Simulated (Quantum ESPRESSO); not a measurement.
## GdMg: magnetism against volume

Aim: follow moments and order energies of GdMg with volume.

Method: PBE; plane waves with SSSP 1.3 efficiency PBE potentials, no spin-orbit coupling, in Quantum ESPRESSO 7.5.

## 1. The structure

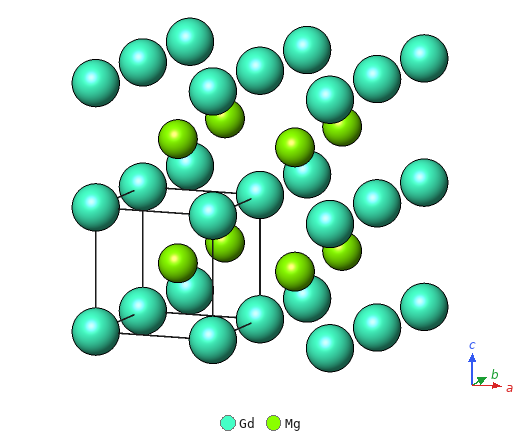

The cell as given, slightly off an axis (gadolinium teal, magnesium green). 2×2×2 cells are drawn. Some periodic images of atoms are drawn too.

The cell comes from the Crystallography Open Database.

## 2. Volume 0.8, ferro +

All lengths scale alike; the factor is that of the volume. Atoms keep their fractional places. Seeded atoms are those given a starting moment.

ASE passes magmoms on as starting_magnetization. pw.x reads values of 1 or more as Bohr magnetons; where all are smaller, it reads them as fractions of the valence charge.

Input file pw.py:

```python
from ase import Atoms
from ase.calculators.espresso import Espresso, EspressoProfile

atoms = Atoms(['Gd', 'Mg'],
    cell=[[3.54988714, 0.0, 0.0],
         [0.0, 3.54988714, 0.0],
         [0.0, 0.0, 3.54988714]],
    scaled_positions=[[0.0, 0.0, 0.0],
         [0.5, 0.5, 0.5]],
    pbc=True,
    magmoms=[7.0, 0.0])
input_data = {
    'control': {'calculation': 'scf', 'prefix': 'pwscf', 'outdir': './tmp', 'disk_io': 'nowf', 'tprnfor': True, 'tstress': True},
    'system': {'ecutwfc': 50.0, 'ecutrho': 600.0, 'nbnd': 20, 'occupations': 'smearing', 'smearing': 'fd', 'degauss': 0.00999582, 'nspin': 2},
    'electrons': {'conv_thr': 4e-09, 'electron_maxstep': 150, 'mixing_beta': 0.3, 'mixing_mode': 'local-TF'},
}
atoms.calc = Espresso(
    profile=EspressoProfile(command='mpirun -n 4 pw.x -nk 4', pseudo_dir='pseudo'),
    pseudopotentials={'Gd': 'Gd.paw.z_18.atompaw.wentzcovitch.v1.2.upf', 'Mg': 'Mg.pbe-n-kjpaw_psl.0.3.0.UPF'},
    input_data=input_data,
    kpts=(8, 8, 8),
    koffset=(0, 0, 0))
atoms.get_potential_energy()
energy = atoms.calc.results['free_energy']
print(f'free energy: {energy:.6f} eV')
print('site moments (muB):', atoms.get_magnetic_moments().round(3))
```

On the command line:

```
OMP_NUM_THREADS=1 python3 pw.py > pw.log
```

Log:

```text
free energy: -9763.534591 eV
site moments (muB): [7.13  0.021]

--- espresso.pwo ---
Program PWSCF v.7.5 starts

Warning: card &CELL ignored
Warning: card &FCP ignored
Warning: card &RISM ignored

     file Gd.paw.z_18.atompaw.wentzcovitch.v1.2.upf: wavefunction(s)  6S 0P 5D 0D 4F 0F renormalized
     file Mg.pbe-n-kjpaw_psl.0.3.0.UPF: wavefunction(s)  3S renormalized
     Message from routine setup:
     using ibrav=0 with symmetry is DISCOURAGED, use correct ibrav instead

     K-points division:     npool     =       4
     Subspace diagonalization in iterative solution of the eigenvalue problem:

     bravais-lattice index     =            0
     lattice parameter (alat)  =       6.7083  a.u.
     unit-cell volume          =     301.8841 (a.u.)^3
     number of atoms/cell      =            2
     number of atomic types    =            2
     number of electrons       =        20.00
     number of Kohn-Sham states=           20
     kinetic-energy cutoff     =      50.0000  Ry
     charge density cutoff     =     600.0000  Ry
     scf convergence threshold =      4.0E-09
     mixing beta               =       0.3000
     number of iterations used =            8  local-TF  mixing
     Exchange-correlation= SLA  PW   PBX  PBC
                           (   1   4   3   4   0   0   0)

     celldm(1)=   6.708314  celldm(2)=   0.000000  celldm(3)=   0.000000
     celldm(4)=   0.000000  celldm(5)=   0.000000  celldm(6)=   0.000000

     crystal axes: (cart. coord. in units of alat)
               a(1) = (   1.000000   0.000000   0.000000 )
               a(2) = (   0.000000   1.000000   0.000000 )
               a(3) = (   0.000000   0.000000   1.000000 )

     reciprocal axes: (cart. coord. in units 2 pi/alat)
               b(1) = (  1.000000  0.000000  0.000000 )
               b(2) = (  0.000000  1.000000  0.000000 )
               b(3) = (  0.000000  0.000000  1.000000 )

     PseudoPot. # 1 for Gd read from file:
     Gd.paw.z_18.atompaw.wentzcovitch.v1.2.upf
     Pseudo is Projector augmented-wave + core cor, Zval = 18.0

     PseudoPot. # 2 for Mg read from file:
     Mg.pbe-n-kjpaw_psl.0.3.0.UPF
     Pseudo is Projector augmented-wave + core cor, Zval =  2.0

     atomic species   valence    mass     pseudopotential
     Gd               18.00   157.25000     Gd( 1.00)
     Mg                2.00    24.30500     Mg( 1.00)

     Starting magnetic structure
     atomic species   magnetization
     Gd              0.389
     Mg              0.000

     48 Sym. Ops., with inversion, found

   Cartesian axes

     site n.     atom                  positions (alat units)
         1        Gd     tau(   1) = (   0.0000000   0.0000000   0.0000000  )
         2        Mg     tau(   2) = (   0.5000000   0.5000000   0.5000000  )

     number of k points=    35  Fermi-Dirac smearing, width (Ry)=  0.0100
                       cart. coord. in units 2pi/alat
        k(    1) = (   0.0000000   0.0000000   0.0000000), wk =   0.0019531
        k(    2) = (   0.0000000   0.0000000   0.1250000), wk =   0.0117188
        k(    3) = (   0.0000000   0.0000000   0.2500000), wk =   0.0117188
        k(    4) = (   0.0000000   0.0000000   0.3750000), wk =   0.0117188
        k(    5) = (   0.0000000   0.0000000  -0.5000000), wk =   0.0058594
        [... 30 further k-points ...]

     Dense  grid:    74773 G-vectors     FFT dimensions: (  54,  54,  54)

     Smooth grid:    14363 G-vectors     FFT dimensions: (  32,  32,  32)

     Generating pointlists ...
     new r_m :   0.3572 (alat units)  2.3964 (a.u.) for type    1
     new r_m :   0.3572 (alat units)  2.3964 (a.u.) for type    2

     Initial potential from superposition of free atoms

     starting charge      19.9939, renormalised to      20.0000
     Starting wfcs are   36 randomized atomic wfcs
     Checking if some PAW data can be deallocated...

     Self-consistent Calculation

     iteration #  1     ecut=    50.00 Ry     beta= 0.30
     Davidson diagonalization with overlap
     ethr =  1.00E-02,  avg # of iterations =  4.2

     total energy              =    -717.17170043 Ry
     estimated scf accuracy    <       0.89699302 Ry

     total magnetization       =     6.48 Bohr mag/cell
     absolute magnetization    =     6.48 Bohr mag/cell

     iteration #  2     ecut=    50.00 Ry     beta= 0.30
     Davidson diagonalization with overlap
     ethr =  4.48E-03,  avg # of iterations =  2.2

     total energy              =    -717.48642700 Ry
     estimated scf accuracy    <       0.43739849 Ry

     total magnetization       =     7.60 Bohr mag/cell
     absolute magnetization    =     7.60 Bohr mag/cell

     [... further iterations left out ...]

     iteration # 16     ecut=    50.00 Ry     beta= 0.30
     Davidson diagonalization with overlap
     ethr =  5.35E-11,  avg # of iterations =  2.9

     total energy              =    -717.60661928 Ry
     estimated scf accuracy    <       0.00000005 Ry

     total magnetization       =     7.45 Bohr mag/cell
     absolute magnetization    =     7.45 Bohr mag/cell

     iteration # 17     ecut=    50.00 Ry     beta= 0.30
     Davidson diagonalization with overlap
     ethr =  5.35E-11,  avg # of iterations =  2.3

     Magnetic moment per site  (integrated on atomic sphere of radius R)
     atom   1 (R=0.357)  charge= 15.8530  magn=  7.1295
     atom   2 (R=0.357)  charge=  1.2606  magn=  0.0207

     End of self-consistent calculation

     [... lines left out ...]
     the Fermi energy is    11.2058 ev

!    total energy              =    -717.60661929 Ry
     total all-electron energy =     -1084.660828 Ry
     estimated scf accuracy    <          1.7E-09 Ry
     smearing contrib. (-TS)   =      -0.00881667 Ry
     internal energy E=F+TS    =    -717.59780262 Ry

     The total energy is F=E-TS. E is the sum of the following terms:
     one-electron contribution =    -121.18468868 Ry
     hartree contribution      =      73.25361655 Ry
     xc contribution           =     -25.39164751 Ry
     ewald contribution        =    -147.33551443 Ry
     one-center paw contrib.   =    -496.93956854 Ry

     total magnetization       =     7.45 Bohr mag/cell
     absolute magnetization    =     7.45 Bohr mag/cell

     convergence has been achieved in  17 iterations

     Forces acting on atoms (cartesian axes, Ry/au):

     atom    1 type  1   force =     0.00000000    0.00000000    0.00000000
     atom    2 type  2   force =     0.00000000    0.00000000    0.00000000

     Total force =     0.000000     Total SCF correction =     0.000000

     Computing stress (Cartesian axis) and pressure

          total   stress  (Ry/bohr**3)                   (kbar)     P=      132.66
   0.00090178   0.00000000   0.00000000          132.66        0.00        0.00
   0.00000000   0.00090178   0.00000000            0.00      132.66        0.00
   0.00000000   0.00000000   0.00090178            0.00        0.00      132.66

=------------------------------------------------------------------------------=
   JOB DONE.
=------------------------------------------------------------------------------=
```

Run time: 44 s. Hardware: 4 MPI ranks of Arm Neoverse V1, shared host; peak memory 1.1 GiB.

Spin moment in the atom's sphere by atom:

```
atom  spin moment in the atom's sphere (μB)
 Gd1                                   7.13
 Mg2                                   0.02
```

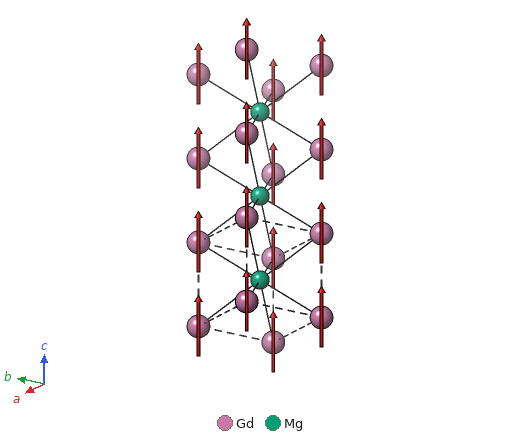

Spin moment in the atom's sphere as arrows, the longest 7.13 μB. Up and down stand for the sign. Arrows give size and sign along the axis of quantisation, drawn up and down the page. 1×1×3 cells are drawn. Some periodic images of atoms are drawn too.

Read from the output:

```yaml
smearing_term_ts: 0.1200 eV
pressure: 13.27 GPa
magnetization: 7.446 μB
absolute_magnetization: 7.449 μB
final_state: ferromagnetic
```

## 3. Volume 0.8, antiferro q=(0,0,1/2) +-

The wavevector q is in fractions of the reciprocal vectors of the crystal's primitive cell, as the cells of these inputs are built from it; moments change sign between cells as cos(2π q·R).

Input file pw.py:

```python
from ase import Atoms
from ase.calculators.espresso import Espresso, EspressoProfile

atoms = Atoms(['Gd', 'Gd', 'Mg', 'Mg'],
    cell=[[3.54988714, 0.0, 0.0],
         [0.0, 3.54988714, 0.0],
         [0.0, 0.0, 7.09977428]],
    scaled_positions=[[0.0, 0.0, 0.0],
         [0.0, 0.0, 0.5],
         [0.5, 0.5, 0.25],
         [0.5, 0.5, 0.75]],
    pbc=True,
    magmoms=[7.0, -7.0, 0.0, 0.0])
input_data = {
    'control': {'calculation': 'scf', 'prefix': 'pwscf', 'outdir': './tmp', 'disk_io': 'nowf', 'tprnfor': True, 'tstress': True},
    'system': {'ecutwfc': 50.0, 'ecutrho': 600.0, 'nbnd': 28, 'occupations': 'smearing', 'smearing': 'fd', 'degauss': 0.00999582, 'nspin': 2},
    'electrons': {'conv_thr': 8e-09, 'electron_maxstep': 150, 'mixing_beta': 0.3, 'mixing_mode': 'local-TF'},
}
atoms.calc = Espresso(
    profile=EspressoProfile(command='mpirun -n 4 pw.x -nk 4', pseudo_dir='pseudo'),
    pseudopotentials={'Gd': 'Gd.paw.z_18.atompaw.wentzcovitch.v1.2.upf', 'Mg': 'Mg.pbe-n-kjpaw_psl.0.3.0.UPF'},
    input_data=input_data,
    kpts=(8, 8, 4),
    koffset=(0, 0, 0))
atoms.get_potential_energy()
energy = atoms.calc.results['free_energy']
print(f'free energy: {energy:.6f} eV')
print('site moments (muB):', atoms.get_magnetic_moments().round(3))
```

On the command line:

```
OMP_NUM_THREADS=1 python3 pw.py > pw.log
```

Log:

```text
     [... lines left out ...]
free energy: -19527.106036 eV
site moments (muB): [ 7.15 -7.15  0.    0.  ]
--- espresso.pwo ---
Program PWSCF v.7.5 starts
     [... lines left out ...]
     number of atoms/cell      =            4
     [... lines left out ...]
     number of electrons       =        40.00
     number of Kohn-Sham states=           28
     kinetic-energy cutoff     =      50.0000  Ry
     charge density cutoff     =     600.0000  Ry
     scf convergence threshold =      8.0E-09
     [... lines left out ...]
     16 Sym. Ops., with inversion, found
     [... lines left out ...]
     number of k points=    45  Fermi-Dirac smearing, width (Ry)=  0.0100
     [... lines left out ...]
     iteration # 22     ecut=    50.00 Ry     beta= 0.30
     [... lines left out ...]
     Magnetic moment per site  (integrated on atomic sphere of radius R)
     atom   1 (R=0.357)  charge= 15.8543  magn=  7.1495
     atom   2 (R=0.357)  charge= 15.8542  magn= -7.1495
     atom   3 (R=0.357)  charge=  1.2573  magn=  0.0000
     atom   4 (R=0.357)  charge=  1.2573  magn=  0.0000
     [... lines left out ...]
     the Fermi energy is    11.1982 ev
!    total energy              =   -1435.21594729 Ry
     [... lines left out ...]
     estimated scf accuracy    <          5.2E-09 Ry
     smearing contrib. (-TS)   =      -0.01647008 Ry
     [... lines left out ...]
     total magnetization       =     0.00 Bohr mag/cell
     absolute magnetization    =    15.02 Bohr mag/cell
     convergence has been achieved in  22 iterations
     [... lines left out ...]
     Total force =     0.000013     Total SCF correction =     0.000047
     [... lines left out ...]
          total   stress  (Ry/bohr**3)                   (kbar)     P=      129.12
     [... lines left out ...]
```

Wall time 3.1 min (4 MPI ranks); peak memory 2.1 GiB.

Spin moment in the atom's sphere by atom:

```
atom  spin moment in the atom's sphere (μB)
 Gd1                                   7.15
 Gd2                                  -7.15
 Mg3                                   0.00
 Mg4                                   0.00
```

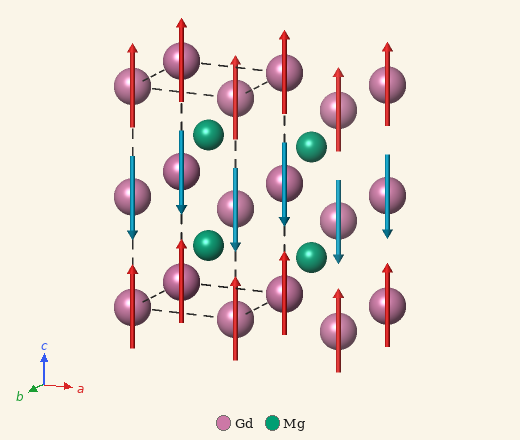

Spin moment in the atom's sphere as arrows, the longest 7.15 μB. Up and down stand for the sign. Arrows give size and sign along the axis of quantisation, drawn up and down the page. The two directions have two colours. 2×1×1 cells are drawn. Some periodic images of atoms are drawn too.

Read from the output:

```
smearing term TS       : 0.2241 eV
pressure               : 12.91 GPa
magnetization          : 0 μB
absolute magnetization : 15.02 μB
final state            : antiferromagnetic
```

## 4. Volume 0.8, no spin polarisation

Input file pw.py:

```python
from ase import Atoms
from ase.calculators.espresso import Espresso, EspressoProfile

atoms = Atoms(['Gd', 'Mg'],
    cell=[[3.54988714, 0.0, 0.0],
         [0.0, 3.54988714, 0.0],
         [0.0, 0.0, 3.54988714]],
    scaled_positions=[[0.0, 0.0, 0.0],
         [0.5, 0.5, 0.5]],
    pbc=True)
input_data = {
    'control': {'calculation': 'scf', 'prefix': 'pwscf', 'outdir': './tmp', 'disk_io': 'nowf', 'tprnfor': True, 'tstress': True},
    'system': {'ecutwfc': 50.0, 'ecutrho': 600.0, 'nbnd': 16, 'occupations': 'smearing', 'smearing': 'fd', 'degauss': 0.00999582},
    'electrons': {'conv_thr': 4e-09, 'electron_maxstep': 150, 'mixing_beta': 0.3, 'mixing_mode': 'local-TF'},
}
atoms.calc = Espresso(
    profile=EspressoProfile(command='mpirun -n 4 pw.x -nk 4', pseudo_dir='pseudo'),
    pseudopotentials={'Gd': 'Gd.paw.z_18.atompaw.wentzcovitch.v1.2.upf', 'Mg': 'Mg.pbe-n-kjpaw_psl.0.3.0.UPF'},
    input_data=input_data,
    kpts=(8, 8, 8),
    koffset=(0, 0, 0))
atoms.get_potential_energy()
energy = atoms.calc.results['free_energy']
print(f'free energy: {energy:.6f} eV')
```

On the command line:

```
OMP_NUM_THREADS=1 python3 pw.py > pw.log
```

Log:

```text
     [... lines left out ...]
free energy: -9756.763234 eV
--- espresso.pwo ---
Program PWSCF v.7.5 starts
     [... lines left out ...]
     number of atoms/cell      =            2
     [... lines left out ...]
     number of electrons       =        20.00
     number of Kohn-Sham states=           16
     kinetic-energy cutoff     =      50.0000  Ry
     charge density cutoff     =     600.0000  Ry
     scf convergence threshold =      4.0E-09
     [... lines left out ...]
     48 Sym. Ops., with inversion, found
     [... lines left out ...]
     number of k points=    35  Fermi-Dirac smearing, width (Ry)=  0.0100
     [... lines left out ...]
     iteration # 17     ecut=    50.00 Ry     beta= 0.30
     [... lines left out ...]
     the Fermi energy is    10.9856 ev
!    total energy              =    -717.10893369 Ry
     [... lines left out ...]
     estimated scf accuracy    <          2.8E-10 Ry
     smearing contrib. (-TS)   =      -0.08710448 Ry
     [... lines left out ...]
     convergence has been achieved in  17 iterations
     [... lines left out ...]
     Total force =     0.000000     Total SCF correction =     0.000000
     [... lines left out ...]
          total   stress  (Ry/bohr**3)                   (kbar)     P=      115.58
     [... lines left out ...]
```

The job ended after 26 s (4 MPI ranks; peak memory 1.1 GiB).

This step gave:

```
smearing term TS : 1.185 eV
pressure         : 11.56 GPa
final state      : non-magnetic (no spin polarisation)
```

[end of part 1 of 2]

[Logs and program files are shortened in this print: banners, set-up blocks, solver, clock and traceback lines can be left out without a mark of their own.]

[Logs are printed without paths, hosts, clocks, repeated set-up lines and the standing remarks that a program may print on its own settings, such as how far it seeks lower states.]

[Hosts, paths, dates, database ids (printed as entryN), source tags and the programs' standing remarks are cut or masked in the printed files.]

[Where a cell is said to come from a database of computed structures, the database is the Materials Project.]
